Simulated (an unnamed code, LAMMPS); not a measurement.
## Molecular dynamics of Li+ TFSI- in diglyme and gamma-butyrolactone at 350 K (98 atoms)

Wanted: a short trajectory of Li+ TFSI- in diglyme and gamma-butyrolactone at 350 K (98 atoms) with its pair distributions.

Method: Kohn-Sham DFT, PBE+D3(BJ), PAW (set soft_2), plane waves, in the unnamed code.

### 1. The starting structure

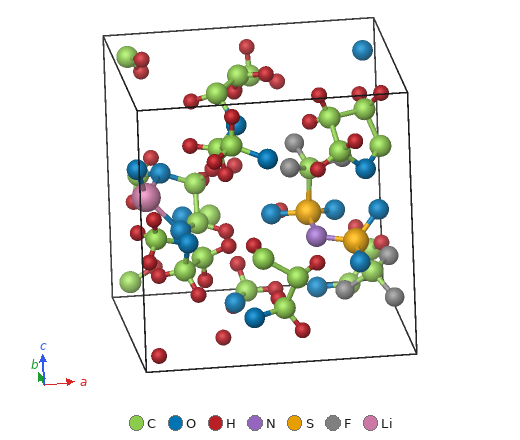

The starting structure, seen slightly off an axis (carbon green, oxygen blue, hydrogen red, nitrogen purple, sulfur orange, fluorine grey, lithium pink). Bonds to atoms that aren't drawn are left out.

The cell holds 98 atoms: 26 C, 16 O, 46 H, 1 N, 2 S, 6 F and 1 Li. Cell: a = 10.341 Å, b = 10.341 Å, c = 10.341 Å, α = 90.0°, β = 90.0°, γ = 90.0°. 2 diglyme, 3 gamma-butyrolactone, 1 Li+, 1 TFSI- placed at random, at 1.22 g/cm³; overlaps pushed apart, then 10 ps at 550 K with Joung-Cheatham ions (J. Phys. Chem. B 112, 9020 (2008)); MMFF94 bonds, angles, torsions, charges and radii (Halgren, J. Comput. Chem. 17, 490 (1996)) in harmonic and 12-6 forms; charges of ions scaled by 0.8. Snapshot after 30 ps at 350 K and fixed volume.

Before any run, some limits are plain. The network of contacts between molecules at the start is that of the classical potential that made the cell. The density was typed from a rule of thumb and may lie off the real one at this temperature. Only the Γ point is sampled, in a cell whose shortest periodic width is 10 Å.

### 2. The classical run that made the cell

A classical potential makes the cell.

This step: classical MD, Joung-Cheatham ions (J. Phys. Chem. B 112, 9020 (2008)); MMFF94 bonds, angles, torsions, charges and radii (Halgren, J. Comput. Chem. 17, 490 (1996)) in harmonic and 12-6 forms; charges of ions scaled by 0.8 (LAMMPS 22 Jul 2025 - Update 4).

Input file in.lmp:

```
# Li+ TFSI- in diglyme and gamma-butyrolactone
units real
atom_style full
boundary p p p
bond_style harmonic
angle_style harmonic
dihedral_style opls
improper_style harmonic
special_bonds lj 0 0 0.5 coul 0 0 0.75
read_data data.lmp
neigh_modify delay 0 every 1 check yes one 4000
comm_modify cutoff 12.0
timestep 0.5
thermo_style custom step time temp pe press density
thermo_modify norm yes
# push overlapping molecules apart
pair_style soft 2.6
pair_coeff * * 0.0
variable a equal ramp(1,60)
fix ad all adapt 1 pair soft a * * v_a
velocity all create 550 8887 mom yes dist gaussian
fix lim all nve/limit 0.03
fix lan all langevin 550 550 50 8888 zero yes
thermo 1000
run 3000 post no
unfix ad
pair_style lj/cut/coul/long 9.0
pair_modify mix arithmetic tail yes
pair_coeff 1 1 0.0678 3.3680   # C
pair_coeff 2 2 0.0763 3.0430   # O
pair_coeff 3 3 0.0216 2.5400   # H
pair_coeff 4 4 0.0721 3.5530   # N
pair_coeff 5 5 0.2681 3.4180   # S
pair_coeff 6 6 0.0763 3.0960   # O
# [... 22 lines left out ...]
compute msd all msd com yes
thermo 7500
fix md all nvt temp 350 350 100
run 30000 post no
print "== T350: mean square displacement over the hold $(c_msd[4]:%.2f) A^2"
unfix md
uncompute msd
write_dump all custom T350.dump id type xs ys zs modify sort id
```

Run with:

```
> lmp -in in.lmp -log none -nocite
```

Numbers of over 12 decimals in the logs are rounded to 6 here.

What it wrote:

```text
LAMMPS (22 Jul 2025 - Update 4)
Reading data file ...
  orthogonal box = (0 0 0) to (10.34062 10.34062 10.34062)
  98 atoms
  orthogonal box = (0 0 0) to (10.34062 10.34062 10.34062)
  94 bonds
  169 angles
  180 dihedrals
  3 impropers
WARNING: Bond/angle/dihedral extent > half of periodic box length
   Step          Time           Temp          PotEng         Press         Density
         0   0              550            0.67189317    -4111.6319      1.2219999
      1000   500            560.99661      2.1322362      18628.245      1.2219999
      2000   1000           539.30081      2.2823545      23990.947      1.2219999
[... 45 lines left out ...]
WARNING: Bond/angle/dihedral extent > half of periodic box length
   Step          Time           Temp          PotEng         Press         Density
[... 2 lines left out ...]
     30000   29000          321.17984      0.72647947     6367.9377      1.2219999
     37500   36500          332.2012       0.91465276     3991.8924      1.2219999
     45000   44000          357.07953      0.70244349    -1571.001       1.2219999
     47000   46000          385.46551      0.62713311    -5352.7188      1.2219999
WARNING: Bond/angle/dihedral extent > half of periodic box length
== T350: mean square displacement over the hold 7.98 A^2
```

The input also reads data.lmp (atoms, bonds and types; not printed here).

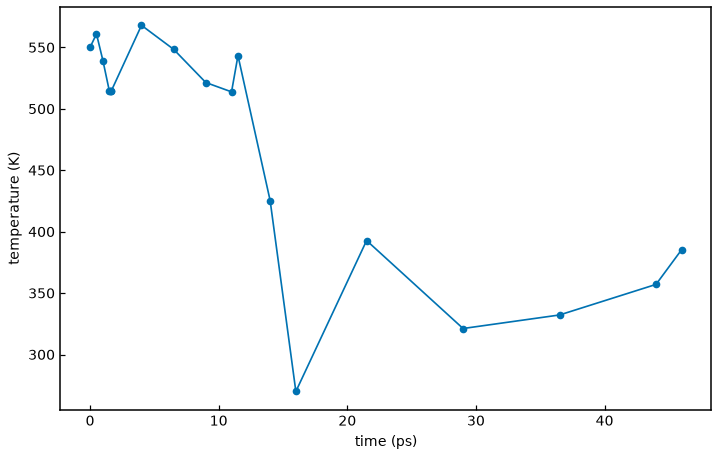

Temperature, plotted against time.

### 3. Single point at the start

The forces at the start show how far the geometry lies from a minimum of this functional.

Input file input.yaml:

```yaml
crystal:
  lattice:
    - [10.34062, 0.0, 0.0]
    - [0.0, 10.34062, 0.0]
    - [0.0, 0.0, 10.34062]
  atoms:
    - { symbol: C, position: [0.4607, 0.69555, 0.08086] }
    - { symbol: O, position: [0.40181, 0.56987, 0.07465] }
    - { symbol: C, position: [0.43558, 0.50669, 0.9593] }
    - { symbol: C, position: [0.34217, 0.3984, 0.9284] }
    - { symbol: O, position: [0.40206, 0.33149, 0.82208] }
    - { symbol: C, position: [0.32279, 0.23568, 0.76484] }
    - { symbol: C, position: [0.35559, 0.10278, 0.81229] }
    - { symbol: O, position: [0.4835, 0.07398, 0.76056] }
    - { symbol: C, position: [0.53, 0.95888, 0.82334] }
    - { symbol: H, position: [0.56687, 0.6922, 0.08156] }
    - { symbol: H, position: [0.41658, 0.75728, 0.00728] }
    - { symbol: H, position: [0.43662, 0.74307, 0.17205] }
    - { symbol: H, position: [0.53303, 0.46158, 0.9709] }
    - { symbol: H, position: [0.42631, 0.57617, 0.87834] }
    - { symbol: H, position: [0.32786, 0.3411, 0.01248] }
    - { symbol: H, position: [0.25085, 0.43763, 0.89298] }
    - { symbol: H, position: [0.34608, 0.24798, 0.66228] }
    - { symbol: H, position: [0.22028, 0.25522, 0.77717] }
    - { symbol: H, position: [0.3606, 0.0997, 0.92298] }
    - { symbol: H, position: [0.28281, 0.03099, 0.7761] }
    - { symbol: H, position: [0.46438, 0.88199, 0.79433] }
    - { symbol: H, position: [0.52391, 0.96494, 0.93147] }
    - { symbol: H, position: [0.62847, 0.9362, 0.80029] }
    - { symbol: C, position: [0.08567, 0.77916, 0.52555] }
    - { symbol: O, position: [0.15384, 0.66239, 0.56097] }
    - { symbol: C, position: [0.28064, 0.66517, 0.51126] }
    - { symbol: C, position: [0.27787, 0.60168, 0.37949] }
    - { symbol: O, position: [0.20059, 0.4867, 0.3883] }
    - { symbol: C, position: [0.26726, 0.38818, 0.30872] }
    - { symbol: C, position: [0.18563, 0.26114, 0.30155] }
    - { symbol: O, position: [0.19355, 0.19577, 0.42426] }
    - { symbol: C, position: [0.07016, 0.14457, 0.46341] }
    - { symbol: H, position: [0.98711, 0.7817, 0.57297] }
    - { symbol: H, position: [0.06646, 0.79094, 0.42054] }
    - { symbol: H, position: [0.14387, 0.85833, 0.56447] }
    - { symbol: H, position: [0.34011, 0.61087, 0.5784] }
    - { symbol: H, position: [0.31713, 0.76323, 0.49598] }
    - { symbol: H, position: [0.37949, 0.58166, 0.34706] }
    - { symbol: H, position: [0.22319, 0.65645, 0.31041] }
    - { symbol: H, position: [0.27872, 0.42934, 0.20958] }
    - { symbol: H, position: [0.3619, 0.36039, 0.35468] }
    - { symbol: H, position: [0.22606, 0.20408, 0.22209] }
    - { symbol: H, position: [0.09222, 0.29102, 0.27882] }
    - { symbol: H, position: [0.03398, 0.07421, 0.39625] }
    - { symbol: H, position: [0.01263, 0.23038, 0.46583] }
    - { symbol: H, position: [0.05791, 0.09042, 0.55311] }
    - { symbol: "N", position: [0.70464, 0.50653, 0.32591] }
    - { symbol: S, position: [0.69309, 0.64984, 0.3781] }
    - { symbol: O, position: [0.80076, 0.73359, 0.3557] }
    - { symbol: O, position: [0.56235, 0.69542, 0.36689] }
    - { symbol: C, position: [0.70114, 0.62402, 0.55291] }
    - { symbol: F, position: [0.65978, 0.72781, 0.62232] }
    - { symbol: F, position: [0.61595, 0.51982, 0.59041] }
    - { symbol: F, position: [0.81837, 0.58812, 0.59652] }
    - { symbol: S, position: [0.84329, 0.45654, 0.3126] }
    - { symbol: O, position: [0.8406, 0.32188, 0.27096] }
    - { symbol: O, position: [0.93475, 0.49038, 0.41734] }
    - { symbol: C, position: [0.90904, 0.53629, 0.16963] }
    - { symbol: F, position: [0.80961, 0.57269, 0.0946] }
    - { symbol: F, position: [0.98306, 0.63866, 0.19501] }
    - { symbol: F, position: [0.97797, 0.45304, 0.08991] }
    - { symbol: O, position: [0.74417, 0.8922, 0.01879] }
    - { symbol: C, position: [0.86371, 0.89095, 0.02359] }
    - { symbol: C, position: [0.95086, 0.92681, 0.13886] }
    - { symbol: C, position: [0.06504, 0.97498, 0.06131] }
    - { symbol: C, position: [0.07292, 0.88388, 0.94806] }
    - { symbol: O, position: [0.93969, 0.86772, 0.91688] }
    - { symbol: H, position: [0.98078, 0.8353, 0.1886] }
    - { symbol: H, position: [0.90596, 0.99269, 0.20782] }
    - { symbol: H, position: [0.15784, 0.97858, 0.11151] }
    - { symbol: H, position: [0.05771, 0.07542, 0.03716] }
    - { symbol: H, position: [0.11394, 0.78197, 0.96404] }
    - { symbol: H, position: [0.12748, 0.93518, 0.87347] }
    - { symbol: O, position: [0.2592, 0.91541, 0.3146] }
    - { symbol: C, position: [0.36498, 0.96715, 0.29729] }
    - { symbol: C, position: [0.44895, 0.02074, 0.39687] }
    - { symbol: C, position: [0.574, 0.02772, 0.31508] }
    - { symbol: C, position: [0.5269, 0.06932, 0.18983] }
    [... 14 atom lines left out ...]
    - { symbol: H, position: [0.93774, 0.30514, 0.91519] }
    - { symbol: H, position: [0.6801, 0.38895, 0.79915] }
    - { symbol: H, position: [0.70674, 0.28945, 0.92742] }
    - { symbol: H, position: [0.67832, 0.1651, 0.68098] }
    - { symbol: H, position: [0.81486, 0.1214, 0.79186] }
    - { symbol: Li, position: [0.07787, 0.48248, 0.52473] }
kpoints:
  mp_grid: { grid: [1, 1, 1] }
hamiltonian:
  xc: pbe
  dispersion: d3bj
scf:
  occupations: { method: gaussian, width: 0.05 }
output:
  forces: true
  stress: true
```

Run with:

```
> dft run input.yaml --threads 4 --pin off --max-ram 8192MiB --backend cpu --events-out ev --progress --plain --runs-dir out
```

What it wrote:

```text
Engine: dft, aarch64-unknown-linux-gnu
Pseudopotentials: kind: paw
Pseudopotential: C, paw, valence charge 4, recommended cutoff 420 eV (normal), C.paw
Pseudopotential: O, paw, valence charge 6, recommended cutoff 420 eV (normal), O.paw
Pseudopotential: H, paw, valence charge 1, recommended cutoff 420 eV (normal), H.paw
Pseudopotential: N, paw, valence charge 5, recommended cutoff 420 eV (normal), N.paw
Pseudopotential: S, paw, valence charge 6, recommended cutoff 420 eV (normal), S.paw
Pseudopotential: F, paw, valence charge 7, recommended cutoff 420 eV (normal), F.paw
Pseudopotential: Li, paw, valence charge 3, recommended cutoff 420 eV (normal), Li.paw
Functional definition: PBE
  parameter kappa = 0.804
  parameter beta = 0.066725
  exchange = pbe_x(kappa = kappa, mu = beta*pi^2/3)
  correlation = pbe_c(beta = beta)
Crystal: 98 atoms, lattice volume = 1105.706 Å³
Basis set: ecut = 420 eV, 21631 PW (Γ), exchange–correlation on 144×144×144 points (8 copies of the dense FFT grid, shifted against one another)
Bands: 252, of which v1, the nominal top of the filled ones, is band 154 counted from 1 (153 counted from 0)
Symmetry: 1 space group operations
Space group: P1 (ITA 1), of the structure as read, at distance tolerance 1.0e-4 Å
k-points: 1
Non-local potential: C, projectors of the file, l = 0: 2, l = 1: 2, l = 2: 1
Non-local potential: O, projectors of the file, l = 0: 2, l = 1: 2, l = 2: 1
Non-local potential: H, projectors of the file, l = 0: 2, l = 1: 1
Non-local potential: N, projectors of the file, l = 0: 2, l = 1: 2, l = 2: 1
Non-local potential: S, projectors of the file, l = 0: 2, l = 1: 2, l = 2: 2
Non-local potential: F, projectors of the file, l = 0: 2, l = 1: 2, l = 2: 1
Non-local potential: Li, projectors of the file, l = 0: 3, l = 1: 2, l = 2: 1
PAW form: soft (Blöchl's): semilocal exchange-correlation on the pseudo side does not see the compensation charge
PAW one-centre angular grid: C, 110 points (default); XC on 64 Gauss nodes
PAW one-centre angular grid: O, 110 points (default); XC on 64 Gauss nodes
PAW one-centre angular grid: H, 110 points (default); XC on 64 Gauss nodes
PAW one-centre angular grid: N, 110 points (default); XC on 64 Gauss nodes
PAW one-centre angular grid: S, 110 points (default); XC on 64 Gauss nodes
PAW one-centre angular grid: F, 110 points (default); XC on 64 Gauss nodes
PAW one-centre angular grid: Li, 110 points (default); XC on 64 Gauss nodes
Initial density: superposition of atomic densities (neutral atoms: chi_scale 0, normalization atom), corrected by the library's trained network
Initial wavefunctions: pseudopotential atomic-orbital guess
Functional: x = pbe(κ = 0.804, μ = 0.219515), c = pbe(β = 0.066725)
SCF iter   1: F=—  HF=-23571.221928 eV  |F-HF|=—  |Δ(HF+E_count)|=         —  Δρ=5.99e-3  dr2=5.14e-1  ethr=1.77e-3  ⟨swp⟩=6.0  Hψ=1109  notcnv=0  defer=79
preconditioner: auto → Resta (q_TF=auto, 2.205 Å⁻¹)  ε∞=2.4  [insulator: Δε(μ)=4.287 eV  Ē_g=15.971 eV  σ=0.050 eV  W_gap=1.00  n_scr=202 (ndim 8)  ℏωp=19.1 eV  f_vac=0.290  D(μ)=0.00/eV (n_scr^D=0)  ε∞_Penn≈2.4]
SCF iter   2: F=—  HF=-23571.105771 eV  |F-HF|=—  |Δ(HF+E_count)|=   1.16e-1  Δρ=3.31e-3  dr2=1.22e-1  ethr=1.67e-4  ⟨swp⟩=2.0  Hψ=427  notcnv=0  defer=94
SCF iter   3: F=—  HF=-23571.093206 eV  |F-HF|=—  |Δ(HF+E_count)|=   1.26e-2  Δρ=1.65e-3  dr2=4.47e-2  ethr=3.95e-5  ⟨swp⟩=2.0  Hψ=304  notcnv=0  defer=21
automatic band count: iteration 3 solves 179 bands in place of 252: the levels show a gap, and the empty bands left out lie too high to hold charge; the band table lists the bands solved (type scf.n_extra_bands for more)
SCF iter   4: F=—  HF=-23571.085132 eV  |F-HF|=—  |Δ(HF+E_count)|=   8.07e-3  Δρ=7.54e-4  dr2=7.59e-3  ethr=1.45e-5  ⟨swp⟩=2.0  Hψ=306  notcnv=0  defer=21
SCF iter   5: F=—  HF=-23571.083620 eV  |F-HF|=—  |Δ(HF+E_count)|=   1.51e-3  Δρ=3.71e-4  dr2=1.53e-3  ethr=2.46e-6  ⟨swp⟩=2.0  Hψ=350  notcnv=0  defer=21
SCF iter   6: F=—  HF=-23571.083340 eV  |F-HF|=—  |Δ(HF+E_count)|=   2.80e-4  Δρ=1.16e-4  dr2=1.51e-4  ethr=4.97e-7  ⟨swp⟩=2.0  Hψ=302  notcnv=0  defer=21
SCF iter   7: F=—  HF=-23571.083346 eV  |F-HF|=—  |Δ(HF+E_count)|=   5.98e-6  Δρ=5.38e-5  dr2=2.87e-5  ethr=4.89e-8  ⟨swp⟩=2.0  Hψ=303  notcnv=0  defer=21
SCF iter   8: F=—  HF=-23571.084485 eV  |F-HF|=—  |Δ(HF+E_count)|=   1.14e-3  Δρ=2.10e-5  dr2=4.31e-6  ethr=9.32e-9  ⟨swp⟩=3.0  Hψ=309  notcnv=0  defer=21
SCF iter   9: F=—  HF=-23571.084485 eV  |F-HF|=—  |Δ(HF+E_count)|=   2.05e-7  Δρ=6.95e-6  dr2=5.08e-7  ethr=1.40e-9  ⟨swp⟩=2.0  Hψ=304  notcnv=0  defer=21
SCF iter  10: F=-23571.084485 eV  HF=-23571.084485 eV  |F-HF|=2.55e-8  |Δ(HF+E_count)|=   4.25e-8  Δρ=2.62e-6  dr2=7.43e-8  ethr=3.25e-11  ⟨swp⟩=4.0  Hψ=634  notcnv=0
SCF 1 converged in 10 iterations: F = -23571.084485 eV  dr2 = 7.43e-8
  greatest PAW one-centre occupation: 1.000 electrons in one spin orbital (limit 2), on the Li atom at site 97 (counted from 0), in its partial waves of l = 0
SCF converged after 10 iterations
Free energy (F): -23571.084485 eV
Harris-Foulkes:  -23571.084485 eV  (|F-HF|=2.55e-8)
Internal energy: -23571.084485 eV  (E = F + TS)
E sigma→0 (E₀):  -23571.084485 eV
Fermi energy:    1.442317 eV
--- Per-component energies (eV) ---
  E_band       = -2742.887685
  E_kinetic    = 7434.430955
  E_local      = -29011.644804  (includes V_loc(G=0)·N_el)
  E_nonlocal   = 2055.711378
  E_hartree    = 11226.897452
  E_xc         = -3578.644963
  E_vxc        = -4453.678149  (∫ρ·V_xc dr)
  E_paw        = -7692.043459  (= ΣΔE_a)
  E_vpaw       = -1221.495925  (= ΣTr[D̂ρ^β])
  E_aug_tail   = -0.011082  (compensation charges beyond the density's cutoff)
  E_ewald      = -4000.841119
  E_disp       = -4.938844  (pairwise vdW)
  E_smearing   = -0.000000  (= −TS)
  E_closure    = -0.000000  (closes the sum)
  Σ components = -23571.084485   (vs F -23571.084485, Δ=0.00e0)
--- Forces (eV/Å), atoms counted from 1 ---
  atom   1  C     -0.50394583    -0.07198790     0.57647896
  atom   2  O     -0.06686003     0.51827661     0.61635485
  atom   3  C      0.09726539    -0.03227698    -0.15531109
  atom   4  C      0.65033892     0.64412728    -1.42610437
  atom   5  O     -0.13839552     0.36322323     0.96173899
  atom   6  C      0.38776073     0.32669155    -0.35480360
  atom   7  C      0.96788227    -0.19418921     0.19373643
  atom   8  O     -0.40654680    -0.35086246     0.94191378
  atom   9  C     -1.15852028     0.40408961     0.71612424
  atom  10  H      0.04030457    -0.05310900    -0.58405620
  atom  11  H      0.40795015     0.13368437    -0.52317764
  atom  12  H     -0.29647003    -0.40295482     0.21966681
  atom  13  H     -0.14582163     0.47351069    -0.45386897
  atom  14  H      0.69371562    -0.11437324    -0.04696007
[...]
atom  97  H     -0.87485571     0.67962907    -0.89440231
  atom  98  Li     0.31878997     0.28086982    -0.10162446
  max |Σ_I F_I| component: 1.41e-4 eV/Å
--- Stress (GPa, compression-positive) ---
        1.640351      -0.121235       0.032510
       -0.121233       0.502489       0.117485
        0.032509       0.117486       0.675761
  P = ⅓ Tr σ = 0.9395 GPa (9.395 kbar)
```

Run time: 6.1 s. Hardware: 4 threads of Arm Neoverse V2, shared host; peak memory 1.2 GiB.

Numbers from this run:

```yaml
free_energy: -23571.0845 eV
free_energy_per_atom: -240.5213 eV/atom
scf_cycles: 10
pressure: 0.9395 GPa
r_m_s_force_component: 0.8644 eV/Å
longest_force: 4.187 eV/Å
fermi_energy: 1.442 eV
```

The r.m.s. force component of 0.86 eV/Å and the pressure of 0.94 GPa set the starting point.

Neighbours are counted within 1.34 Å (H-C), 1.85 Å (C-C), 1.73 Å (C-O), 1.62 Å (C-F), 2.21 Å (C-S), 1.88 Å (O-S), 2.48 Å (O-Li), 1.98 Å (S-N).

Length of the force by element and coordination:

```
element  coordination  atoms  mean length of the force (eV/Å)  spread  least   most
      C           all     26                             1.72   0.998  0.186   3.75
      C             3      3                             2.57   0.498   1.88   3.01
      C             4     23                             1.61   0.993  0.186   3.75
      F           all      6                             1.01   0.466  0.474   1.87
      H           all     46                            0.905   0.430  0.164   2.24
     Li           all      1                            0.437       0  0.437  0.437
      N           all      1                             1.66       0   1.66   1.66
      O           all     16                             1.42   0.591  0.569   2.62
      O             1      5                             1.25   0.543  0.569   2.09
      O             2      9                             1.38   0.528  0.673   2.20
      O             3      2                             2.06   0.553   1.51   2.62
      S           all      2                             3.17    1.02   2.15   4.19
```

[end of part 1 of 3]

[Logs are printed without paths, hosts, clocks, repeated set-up lines and the standing remarks that a program may print on its own settings, such as how far it seeks lower states.]

[Hosts, paths, dates, database ids (printed as entryN), source tags and the programs' standing remarks are cut or masked in the printed files.]

[The MMFF94 radii named for the starting cell were scaled by 0.96; in molecules described by MMFF94, hydrogen bound to N, O or S took a small fixed 12-6 site in their place.]
